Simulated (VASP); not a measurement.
Single-point calculation of InP (part 1 of 3)

The run: single-point calculation of InP (defect cell, 36 atoms in the cell). Method and program: Kohn-Sham DFT of a periodic cell, LDA, VASP PAW LDA potentials, recommended, no spin polarisation (VASP 6.6.1).

The structure derives from an entry of the Crystallography Open Database. It belongs to a series of runs on one base structure; here: grid = ENCUT=400 dk=0.45 cell=3x3x2 ISMEAR=0 SIGMA=0.05 LREAL=False EDIFF=1e-06.

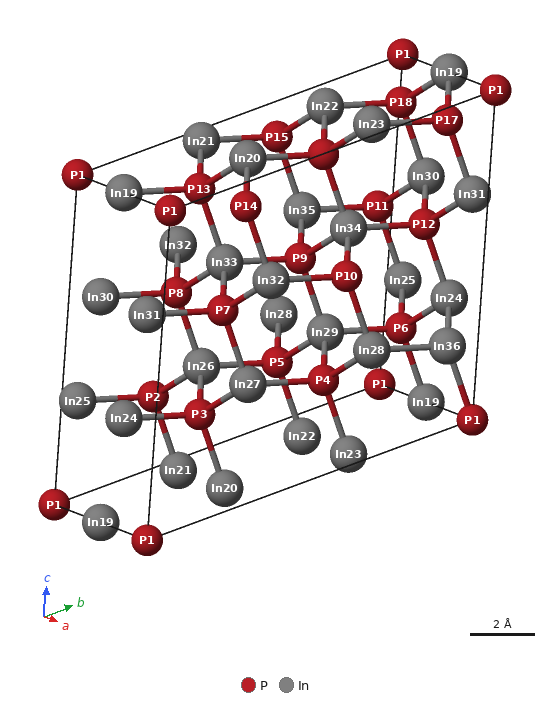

*The input geometry (ball-and-stick view of the reduced cell, seen slightly off an axis; atoms are numbered from 1 in the order of the input). An atom can appear more than once, as a periodic image.*

### INCAR
```
  PREC = Accurate
  ENCUT = 400
  EDIFF = 1E-6
  ISMEAR = 0
  SIGMA = 0.05
  LREAL = False
  LASPH = True
  NELM = 120
  ALGO = Fast
  ISIF = 2
  LWAVE = False
  LCHARG = False
  NBANDS = 174
  NCORE = 1
  KPAR = 2
```

### KPOINTS
```
Automatic mesh
0
Gamma
  2 2 3
```

### POSCAR
```
InP
1.0
    0.0000000000      8.7915000000      8.7915000000
    8.7915000000      0.0000000000      8.7915000000
    5.8610000000      5.8610000000      0.0000000000
P In
18 18
Direct
    0.0000000000      0.0000000000      0.0000000000
    0.2500000000      0.2500000000      0.3750000000
    0.2500000000      0.2500000000      0.8750000000
    0.2500000000      0.5833333333      0.3750000000
    0.2500000000      0.5833333333      0.8750000000
    0.2500000000      0.9166666667      0.3750000000
    0.5833333333      0.2500000000      0.3750000000
    0.5833333333      0.2500000000      0.8750000000
    0.5833333333      0.5833333333      0.3750000000
    0.5833333333      0.5833333333      0.8750000000
    0.5833333333      0.9166666667      0.3750000000
    0.5833333333      0.9166666667      0.8750000000
    0.9166666667      0.2500000000      0.3750000000
    0.9166666667      0.2500000000      0.8750000000
    0.9166666667      0.5833333333      0.3750000000
    0.9166666667      0.5833333333      0.8750000000
    0.9166666667      0.9166666667      0.3750000000
    0.9166666667      0.9166666667      0.8750000000
    0.0000000000      0.0000000000      0.5000000000
    0.0000000000      0.3333333333      0.0000000000
    0.0000000000      0.3333333333      0.5000000000
    0.0000000000      0.6666666667      0.0000000000
    0.0000000000      0.6666666667      0.5000000000
    0.3333333333      0.0000000000      0.0000000000
    0.3333333333      0.0000000000      0.5000000000
    0.3333333333      0.3333333333      0.0000000000
    0.3333333333      0.3333333333      0.5000000000
    0.3333333333      0.6666666667      0.0000000000
    0.3333333333      0.6666666667      0.5000000000
    0.6666666667      0.0000000000      0.0000000000
    0.6666666667      0.0000000000      0.5000000000
    0.6666666667      0.3333333333      0.0000000000
    0.6666666667      0.3333333333      0.5000000000
    0.6666666667      0.6666666667      0.0000000000
    0.6666666667      0.6666666667      0.5000000000
    0.2500000000      0.9166666667      0.8750000000
```

Machine: 4 threads of Intel Xeon (Sapphire Rapids), 64 GiB of memory available, shared host.

Run as:
```bash
cat potpaw_LDA.64/P/POTCAR potpaw_LDA.64/In_d/POTCAR > POTCAR
mpirun -np 4 vasp_std > vasp.out
```

### OSZICAR
```
N       E                     dE             d eps       ncg     rms          rms(c)
DAV:   1     0.360487667373E+04    0.36049E+04   -0.12053E+05  2784   0.182E+03
DAV:   2     0.511145363877E+03   -0.30937E+04   -0.30708E+04  2784   0.539E+02
DAV:   3    -0.110458982961E+03   -0.62160E+03   -0.60358E+03  3084   0.249E+02
DAV:   4    -0.174862185750E+03   -0.64403E+02   -0.63477E+02  3336   0.735E+01
DAV:   5    -0.177413167896E+03   -0.25510E+01   -0.25332E+01  3504   0.134E+01    0.276E+01
RMM:   6    -0.170746668891E+03    0.66665E+01   -0.15458E+01  3077   0.953E+00    0.151E+01
RMM:   7    -0.170476503538E+03    0.27017E+00   -0.16339E+01  3454   0.628E+00    0.434E+00
RMM:   8    -0.170194777524E+03    0.28173E+00   -0.17375E+00  3122   0.545E+00    0.238E+00
RMM:   9    -0.170199959191E+03   -0.51817E-02   -0.81466E-01  3544   0.213E+00    0.135E+00
RMM:  10    -0.170208665102E+03   -0.87059E-02   -0.15740E-01  4247   0.108E+00    0.163E+00
RMM:  11    -0.170212277901E+03   -0.36128E-02   -0.37784E-02  4667   0.407E-01    0.252E+00
RMM:  12    -0.170211459809E+03    0.81809E-03   -0.97767E-03  4204   0.217E-01    0.177E+00
RMM:  13    -0.170211478144E+03   -0.18335E-04   -0.35058E-03  4290   0.124E-01    0.194E+00
RMM:  14    -0.170211625795E+03   -0.14765E-03   -0.10637E-03  4562   0.605E-02    0.195E+00
RMM:  15    -0.170211644937E+03   -0.19142E-04   -0.30405E-04  4258   0.327E-02    0.181E+00
RMM:  16    -0.170211605719E+03    0.39217E-04   -0.10790E-04  3632   0.263E-02    0.141E+00
RMM:  17    -0.170211562268E+03    0.43451E-04   -0.62332E-05  3916   0.161E-02    0.123E+00
RMM:  18    -0.170211525879E+03    0.36389E-04   -0.48122E-05  3473   0.162E-02    0.926E-01
RMM:  19    -0.170211493691E+03    0.32188E-04   -0.58917E-05  3850   0.171E-02    0.629E-01
RMM:  20    -0.170211475805E+03    0.17887E-04   -0.57885E-05  3950   0.192E-02    0.253E-01
RMM:  21    -0.170211473818E+03    0.19867E-05   -0.21267E-05  3550   0.106E-02    0.811E-02
RMM:  22    -0.170211473914E+03   -0.95570E-07   -0.46883E-06  2285   0.577E-03
   1 F= -.17021147E+03 E0= -.17020725E+03  d E =-.844594E-02
```

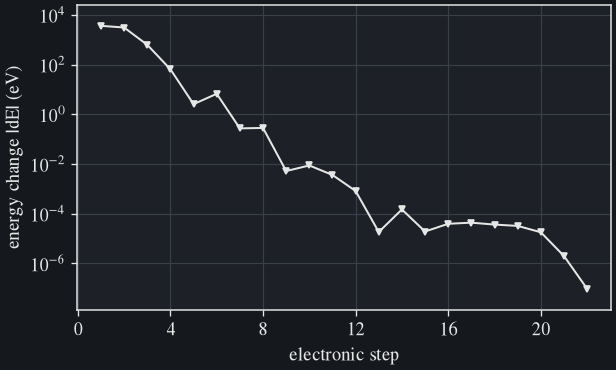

*Convergence of the self-consistent field: energy change |dE| against the electronic step.*

It takes 22 electronic steps. The density is held fixed in the first few steps, and dE rises again when its update begins.

### Parts of OUTCAR
```
PREC = Accurate
   ENCUT = 400
   EDIFF = 1E-6
   ISMEAR = 0
   LREAL = False
   LASPH = True
   NELM = 120
   ISIF = 2

 Found      8 irreducible k-points:

 Following reciprocal coordinates:
            Coordinates               Weight
  0.000000  0.000000  0.000000      1.000000
  0.500000  0.000000  0.000000      1.000000
  0.000000  0.500000  0.000000      1.000000
  0.500000  0.500000  0.000000      1.000000
  0.000000  0.000000  0.333333      2.000000
  0.500000  0.000000  0.333333      2.000000
   k-points           NKPTS =      8   k-points in BZ     NKDIM =      8   number of bands    NBANDS=    174
   number of dos      NEDOS =    301   number of ions     NIONS =     36
   total plane-waves  NPLWV = 381024
   dimension x,y,z NGX =    84 NGY =   84 NGZ =   54
   dimension x,y,z NGXF=   168 NGYF=  168 NGZF=  108
   ions per type =              18  18
   NGX,Y,Z   is equivalent  to a cutoff of  11.23, 11.23, 10.83 a.u.
   NGXF,Y,Z  is equivalent  to a cutoff of  22.46, 22.46, 21.66 a.u.
 SYSTEM =  unknown system
   PREC   = accura    normal or accurate (medium, high low for compatibility)
   ISTART =      0    job   : 0-new  1-cont  2-samecut
   ICHARG =      2    charge: 1-file 2-atom 10-const
   ISPIN  =      1    spin polarized calculation?
   LNONCOLLINEAR =      F non collinear calculations
   LSORBIT =      F    spin-orbit coupling
   LASPH  =      T    aspherical Exc in radial PAW
   ENCUT  =  400.0 eV  29.40 Ry    5.42 a.u.  20.28 20.28 13.52*2*pi/ulx,y,z
   NELM   =    120;   NELMIN=  2; NELMDL= -5     # of ELM steps
   EDIFF  = 0.1E-05   stopping-criterion for ELM
   LREAL  =      F    real-space projection
   EDIFFG = 0.1E-04   stopping-criterion for IOM
   NSW    =      0    number of steps for IOM
   IBRION =     -1    ionic relax: 0-MD 1-quasi-New 2-CG
   NFREE  =      0    steps in history (QN), initial steepest desc. (CG)
   ISIF   =      2    stress and relaxation
   ISYM   =      2    0-nonsym 1-usesym 2-fastsym
   POTIM  = 0.5000    time-step for ionic-motion
   TEBEG  =    0.0;   TEEND  =   0.0 temperature during run
   PSTRESS=    0.0 pullay stress
   NELECT =     324.0000    total number of electrons
   NUPDOWN=      -1.0000    fix difference up-down
   EMIN   =  10.00;   EMAX   =-10.00  energy-range for DOS
   EFERMI =   0.00;   METHOD = LEGACY
   ISMEAR =     0;   SIGMA  =   0.05  broadening in eV -4-tet -1-fermi 0-gaus
   EFERMI_NEDOS =   21; number of points for ismear=-14 and -15
   IALGO  =     68    algorithm
   IMIX   =      4    mixing-type and parameters
     AMIX     =   0.40;   BMIX     =  1.00
     AMIX_MAG =   1.60;   BMIX_MAG =  1.00
  volume/ion in A,a.u.               =      25.17       169.83
  Fermi-wavevector in a.u.,A,eV,Ry     =   1.162021  2.195901 18.371846  1.350293
  Thomas-Fermi vector in A             =   2.298587
   LORBIT       =      0    0 simple, 1 ext, 2 COOP (PROOUT), +10 PAW based schemes
   GGA     = CA    functional components
   LHFCALC =     F    Hartree Fock is set to
   AEXX    =    0.0000 exact exchange contribution
   IVDW    =     0    specifies the selected vdW correction
   LEPSILON=     F    determine dielectric tensor
   LRPA    =     F    only Hartree local field effects (RPA)
 non-spin polarized calculation
 RMM-DIIS sequential band-by-band and
 Gauss-broadening in eV      SIGMA  =   0.05
  energy-cutoff  :      400.00
  volume of cell :      906.00
 maximum number of plane-waves:     16517
 NGX is ok and might be reduce to    84
   NGX = 41   NGY = 41   NGZ = 27

 number of electron     323.9999983 magnetization

 Free energy of the ion-electron system (eV)
  ---------------------------------------------------
  ext. energy  EPLUGINS =         0.00000000
  ---------------------------------------------------
  free energy    TOTEN  =      -170.21147391 eV

  energy without entropy =     -170.20302798  energy(sigma->0) =     -170.20725094

 E-fermi :   5.5015     XC(G=0):  -9.6167     alpha+bet :-11.0545

 val. band max:        5.4972416773   @ k =   0.0000   0.0000   0.3333
 cond. band min:       5.5441696259   @ k =   0.0000   0.0000   0.0000
 fundamental gap:      0.0469279486
 Fermi energy:         5.5014804632

 k-point     1 :       0.0000    0.0000    0.0000
  band No.  band energies     occupation
      1      -9.6310      2.00000
      2      -9.5902      2.00000
      3      -9.4019      2.00000
      4      -9.3938      2.00000
      5      -9.3849      2.00000
      6      -9.3820      2.00000
      7      -9.3754      2.00000
      8      -9.3549      2.00000
      9      -9.3428      2.00000
     10      -9.3312      2.00000
     11      -9.3246      2.00000
     12      -9.3242      2.00000
     13      -9.3074      2.00000
     14      -9.3032      2.00000
     15      -9.2852      2.00000
     16      -9.2769      2.00000
     17      -9.2747      2.00000
     18      -9.2630      2.00000
     19      -9.2586      2.00000
     20      -9.2387      2.00000
     21      -9.2351      2.00000
     22      -9.2323      2.00000
     23      -9.2286      2.00000
     24      -9.2145      2.00000
     25      -9.2026      2.00000
     26      -9.1885      2.00000
     27      -9.1795      2.00000
     28      -9.1786      2.00000
     29      -9.1691      2.00000
     30      -9.1625      2.00000
     31      -9.1551      2.00000
     32      -9.1510      2.00000
     33      -9.1454      2.00000
     34      -9.1430      2.00000
     35      -9.1419      2.00000
     36      -9.1359      2.00000
     37      -9.1330      2.00000
     38      -9.1272      2.00000
     39      -9.1216      2.00000
     40      -9.1205      2.00000
     41      -9.1186      2.00000
     42      -9.1156      2.00000
     43      -9.1148      2.00000
     44      -9.1101      2.00000
     45      -9.1074      2.00000
     46      -9.1062      2.00000
     47      -9.1045      2.00000
     48      -9.0998      2.00000
     49      -9.0935      2.00000
     50      -9.0916      2.00000
     51      -9.0907      2.00000
     52      -9.0881      2.00000
     53      -9.0862      2.00000
     54      -9.0812      2.00000
     55      -9.0794      2.00000
     56      -9.0648      2.00000
     57      -9.0580      2.00000
     58      -9.0542      2.00000
     59      -9.0500      2.00000
     60      -9.0412      2.00000
     61      -9.0334      2.00000
     62      -9.0300      2.00000
     63      -9.0269      2.00000
     64      -9.0253      2.00000
     65      -9.0189      2.00000
     66      -9.0122      2.00000
     67      -9.0086      2.00000
     68      -9.0052      2.00000
     69      -9.0016      2.00000
     70      -8.9929      2.00000
     71      -8.9814      2.00000
     72      -8.9750      2.00000
     73      -8.9658      2.00000
     74      -8.9629      2.00000
     75      -8.9543      2.00000
     76      -8.9474      2.00000
     77      -8.9328      2.00000
     78      -8.9252      2.00000
     79      -8.9029      2.00000
     80      -8.8988      2.00000
     81      -8.8906      2.00000
     82      -8.8849      2.00000
     83      -8.8715      2.00000
     84      -8.8122      2.00000
     85      -8.7838      2.00000
     86      -8.6452      2.00000
     87      -8.5645      2.00000
     88      -8.5323      2.00000
     89      -8.3593      2.00000
     90      -8.3171      2.00000
     91      -6.7664      2.00000
     92      -5.9994      2.00000
     93      -5.4908      2.00000
     94      -5.4066      2.00000
     95      -5.2787      2.00000
     96      -5.1019      2.00000
     97      -5.0393      2.00000
     98      -4.9797      2.00000
     99      -4.9435      2.00000
    100      -4.8316      2.00000
    101      -4.4769      2.00000
    102      -4.4313      2.00000
    103      -4.3653      2.00000
    104      -4.3502      2.00000
    105      -4.2661      2.00000
    106      -4.2437      2.00000
    107      -4.2295      2.00000
    108      -3.6001      2.00000
    109      -1.4586      2.00000
    110      -0.8310      2.00000
    111      -0.6399      2.00000
    112      -0.6144      2.00000
    113      -0.5601      2.00000
    114      -0.5216      2.00000
    115      -0.4888      2.00000
    116      -0.4364      2.00000
    117      -0.3363      2.00000
    118      -0.1114      2.00000
    119      -0.0457      2.00000
    120       0.1611      2.00000
    121       0.2428      2.00000
    122       0.3281      2.00000
    123       0.4242      2.00000
    124       0.5976      2.00000
    125       0.9048      2.00000
    126       1.4022      2.00000
    127       1.5682      2.00000
    128       1.6475      2.00000
    129       1.7222      2.00000
    130       1.8369      2.00000
    131       2.1003      2.00000
    132       2.1650      2.00000
    133       2.2089      2.00000
    134       2.3522      2.00000
    135       2.5749      2.00000
    136       2.6168      2.00000
    137       2.7714      2.00000
    138       2.8987      2.00000
    139       2.9081      2.00000
    140       2.9500      2.00000
    141       2.9776      2.00000
    142       2.9947      2.00000
    143       3.0887      2.00000
    144       3.1107      2.00000
    145       3.2704      2.00000
    146       3.2888      2.00000
    147       3.4734      2.00000
    148       3.8216      2.00000
    149       3.9467      2.00000
    150       3.9557      2.00000
    151       4.0044      2.00000
    152       4.0226      2.00000
    153       4.1061      2.00000
    154       4.1801      2.00000
    155       4.2124      2.00000
    156       4.2413      2.00000
    157       4.2444      2.00000
    158       4.6074      2.00000
    159       4.7348      2.00000
    160       4.8030      2.00000
    161       5.0528      2.00000
    162       5.5442      0.22727
    163       5.7253      0.00000
    164       5.8080      0.00000
    165       6.0841      0.00000
    166       6.3962      0.00000
    167       6.4805      0.00000
    168       6.6264      0.00000
    169       6.7675      0.00000
    170       6.8142      0.00000
    171       6.9365      0.00000
    172       7.0513      0.00000
    173       7.1194      0.00000
    174       7.3740      0.00000

 k-point     2 :       0.5000    0.0000    0.0000
  band No.  band energies     occupation
      1      -9.6309      2.00000
      2      -9.5901      2.00000
      3      -9.4054      2.00000
      4      -9.3958      2.00000
      5      -9.3856      2.00000
      6      -9.3803      2.00000
      7      -9.3762      2.00000
      8      -9.3600      2.00000
      9      -9.3394      2.00000
     10      -9.3300      2.00000
     11      -9.3237      2.00000
     12      -9.3111      2.00000
     13      -9.3056      2.00000
     14      -9.3001      2.00000
     15      -9.2913      2.00000
     16      -9.2851      2.00000
     17      -9.2788      2.00000
     18      -9.2647      2.00000
     19      -9.2499      2.00000
     20      -9.2375      2.00000
     21      -9.2341      2.00000
     22      -9.2293      2.00000
     23      -9.2260      2.00000
     24      -9.2132      2.00000
     25      -9.2016      2.00000
     26      -9.1876      2.00000
     27      -9.1799      2.00000
     28      -9.1785      2.00000
     29      -9.1697      2.00000
     30      -9.1621      2.00000
     31      -9.1542      2.00000
     32      -9.1490      2.00000
     33      -9.1459      2.00000
     34      -9.1434      2.00000
     35      -9.1411      2.00000
     36      -9.1384      2.00000
     37      -9.1359      2.00000
     38      -9.1270      2.00000
     39      -9.1236      2.00000
     40      -9.1225      2.00000
     41      -9.1204      2.00000
     42      -9.1171      2.00000
     43      -9.1162      2.00000
     44      -9.1126      2.00000
     45      -9.1075      2.00000
     46      -9.1067      2.00000
     47      -9.1050      2.00000
     48      -9.1004      2.00000
     49      -9.0949      2.00000
     50      -9.0926      2.00000
     51      -9.0898      2.00000
     52      -9.0883      2.00000
     53      -9.0853      2.00000
     54      -9.0805      2.00000
     55      -9.0794      2.00000
     56      -9.0648      2.00000
     57      -9.0584      2.00000
     58      -9.0544      2.00000
     59      -9.0502      2.00000
     60      -9.0415      2.00000
     61      -9.0338      2.00000
     62      -9.0308      2.00000
     63      -9.0270      2.00000
     64      -9.0251      2.00000
     65      -9.0188      2.00000
     66      -9.0109      2.00000
     67      -9.0099      2.00000
     68      -9.0045      2.00000
     69      -9.0009      2.00000
     70      -8.9913      2.00000
     71      -8.9806      2.00000
     72      -8.9748      2.00000
     73      -8.9656      2.00000
     74      -8.9629      2.00000
     75      -8.9545      2.00000
     76      -8.9471      2.00000
     77      -8.9328      2.00000
     78      -8.9252      2.00000
     79      -8.9026      2.00000
     80      -8.8988      2.00000
```
